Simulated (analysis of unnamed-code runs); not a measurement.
# Charge states of V_O in Li₂O

An O vacancy (V_O) in Li₂O (Fm3̄m), in a supercell of 81 atoms, by PBEsol in Quantum ESPRESSO. Zero on the horizontal axis is the valence edge.

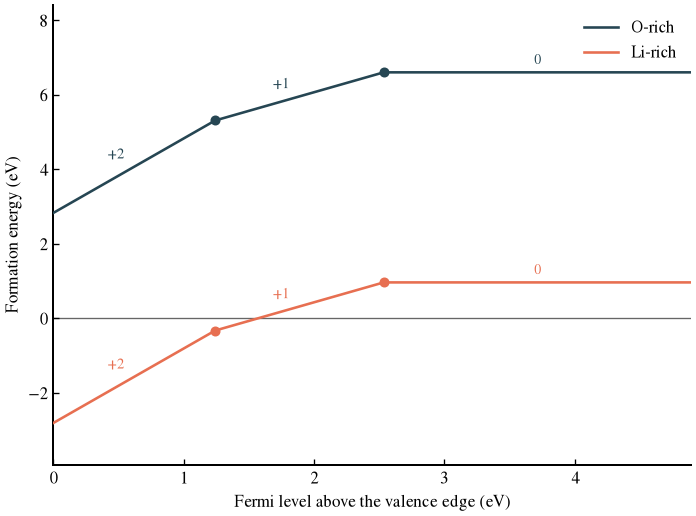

From the valence edge to the conduction edge the lowest charge state goes +2 → +1 → 0. The transition levels are ε(+2/+1) = 1.24 eV and ε(+1/0) = 2.53 eV, counted from the valence edge. Going from O-rich to Li-rich conditions lowers all formation energies by 5.64 eV and leaves the transition levels where they are. Under Li-rich conditions the energy falls below zero for some positions of the Fermi level, where the crystal would take up the defect by itself. Compounds other than the host aren't considered in these limits. Charge states from +2 to 0 were run. The corrections for finite cell size reach 0.87 eV. The gap of 4.89 eV is that of PBEsol, which is as a rule too small; with a hybrid functional levels can move by an eV or more too.

Unless a measurement is named, the values are calculated.

Measured cost of this study's runs, whether or not they are used above (Quantum ESPRESSO's pw.x and pp.x, relaxation of atoms and post-processing, Li27O13, 80 atoms, cutoff 544.2 eV), all on 4 MPI ranks of Arm Neoverse V2, shared host:

| level | charge | wall time |
| --- | --- | --- |
| PBEsol | +2 | 15 min |
| PBEsol | 0 | 12 min |
| PBEsol, spin-polarised | +1 | 20 min |
